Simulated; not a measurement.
# Dielectric function of SnO₂

Cassiterite (SnO₂), space group P4₂/mnm (No. 136); a = 4.738 Å and c = 3.187 Å. The response was computed with PBEsol and spin–orbit coupling, from independent transitions between the bands, on a mesh of 6 × 6 × 8 k-points with the bands interpolated in between, with Gaussian lines of 0.17 eV full width.

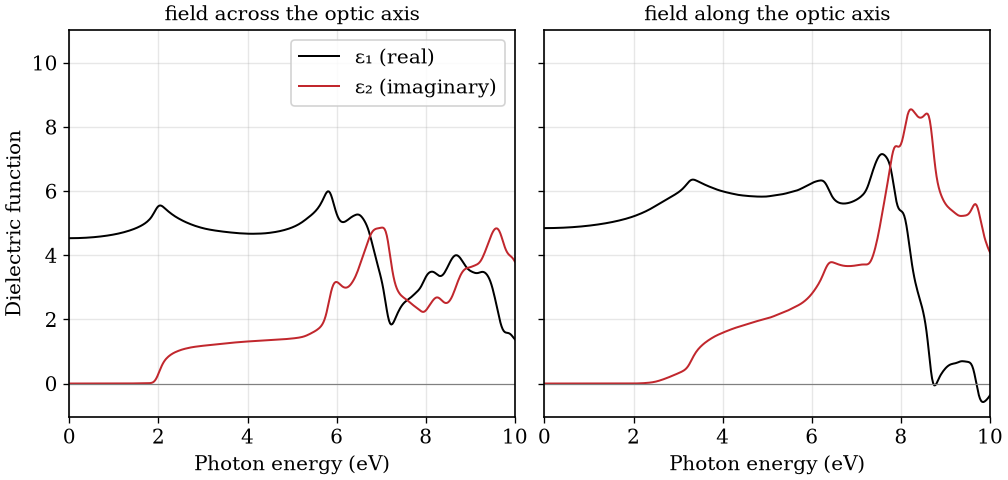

The curve of ε₁ starts from ε∞ = 4.53 with the field across the optic axis, which gives a refractive index of 2.13 for light well below the gap. ε₂ is largest at 7.0 eV (4.86) and almost as large at 9.6 eV. This ε₁ stays positive throughout the range shown. With the field along the optic axis, ε₁ starts from 4.85 (an index of 2.20). ε₂ is largest at 8.2 eV, where it reaches 8.55. The smallest vertical gap is 1.19 eV, yet ε₂ stays very small up to about 1.9 eV: the transitions in between are weak.

The attraction between electron and hole is left out; it would move strength to lower energies. Local fields are left out too. PBEsol as a rule gives too small a gap, so direct absorption probably starts at a higher energy in the real crystal.

The run (SCF, optical response and bands, PBEsol, spin-orbit, SnO2, 6 atoms, k-mesh 5×5×7, cutoff 420 eV, dense mesh 6×6×8) took 2.2 min on 8 threads of Arm Neoverse V2, shared host.
